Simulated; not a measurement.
# Run report: SnNH3Cl2 (charge −4), single-point calculation

SnNH3Cl2, charge −4, computed with UKS PBE0/x2c-TZVPPall.

Some settings of this run were made unusual or wrong on purpose. The geometry comes from this level: PBE0-D4/def2-TZVP.

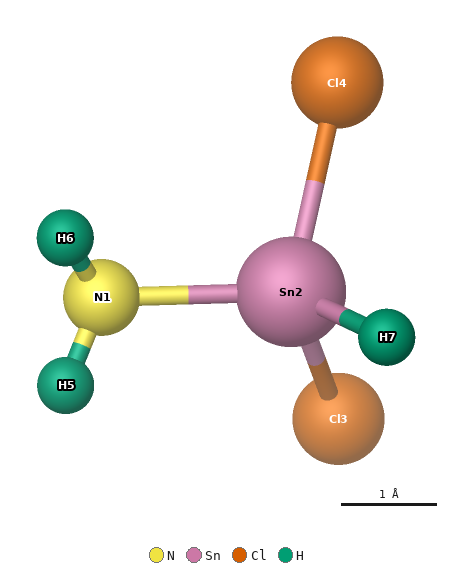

Fig. 1: The structure (ball-and-stick view, seen at a tilt; atoms are numbered from 1 in the order of the input). Sticks mark near contacts.

Input file
```yaml
crystal:
  periodic: [false, false, false]
  atoms:
    - {symbol: N, position_ang: [-0.710587, 1.087626, 0.147927]}
    - {symbol: Sn, position_ang: [0.396999, -0.559454, -0.094331]}
    - {symbol: Cl, position_ang: [0.725155, -1.370441, 2.045555]}
    - {symbol: Cl, position_ang: [-0.960976, -2.010480, -1.275399]}
    - {symbol: H, position_ang: [-0.273610, 1.800360, 0.717764]}
    - {symbol: H, position_ang: [-1.026881, 1.503464, -0.718562]}
    - {symbol: H, position_ang: [1.911000, -0.518975, -0.868754]}
basis:
  gaussian: {orbitals: x2c-TZVPPall, final_grid: {core_spheres: 5, valence_spheres: 4, degree: 11}}
total_charge: -4
magnetization: {spin_polarized: true, initial_magnetization: 0}
hamiltonian: {xc: {name: PBE0}}
```

Launch command:
```bash
dft run in.yaml --threads 4 --pin off --events-out ev --progress --plain --max-ram 10444MiB
```

The program's output
```
Functional definition: PBE0
  name "PBE0"
  cite "Adamo & Barone, J. Chem. Phys. 110, 6158 (1999) doi:10.1063/1.478522"
  cite "Perdew, Burke & Ernzerhof, Phys. Rev. Lett. 77, 3865 (1996) doi:10.1103/PhysRevLett.77.3865"
  parent pbe
  parameter a = 0.25
  parameter kappa = 0.804
  parameter beta = 0.06672455060314922
  exchange = (1 - a)*pbe_x(kappa = kappa, mu = beta*pi^2/3) + a*exact_x
  correlation = pbe_c(beta = beta)
1608 factors; their error is unknown
mean field evaluation 1: about -194659.8277 eV, gradient 6.6e1 eV
mean field evaluation 2: about -194609.6140 eV, gradient 1.2e2 eV
mean field evaluation 4: about -194688.6098 eV, gradient 1.4e1 eV
mean field evaluation 8: about -194690.1993 eV, gradient 2.0e0 eV
mean field evaluation 16: about -194690.7264 eV, gradient 7.9e-2 eV
mean field evaluation 32: about -194679.9207 eV, gradient 3.6e1 eV
mean field evaluation 64: about -194690.6122 eV, gradient 4.1e0 eV
mean field -194691.32386610 eV, -7154.7741855602 hartree, gradient 2.3e-5 eV, S^2 0.761819; 10 other end points of the search recorded, 0 dependent functions left out
reference -194691.32388278 eV, -7154.7741861730 hartree; 49, 49 occupied and 168, 168 virtual orbitals, 1608 factors
Total energy: -194691.32388278 eV, -7154.7741861730 hartree
Relativity: scalar
```

What the run reported

| quantity | value |
| --- | --- |
| outcome | converged |
| total energy | −194691.3239 eV |
| ⟨S²⟩ | 0.762 |
| SCF solution under orbital rotations | stable |
| hardware | 4 threads of Arm Neoverse N1, 23 GiB of memory available, shared host |
| wall time | 62 s (CPU time 3.9 min) |
| peak memory | 1.4 GiB |

This input holds a deliberate fault: charge. The program still converged, but the numbers can't be taken as results for the intended system. ⟨S²⟩ is 0.76 against 0.00 for a pure state: the solution is spin-contaminated.
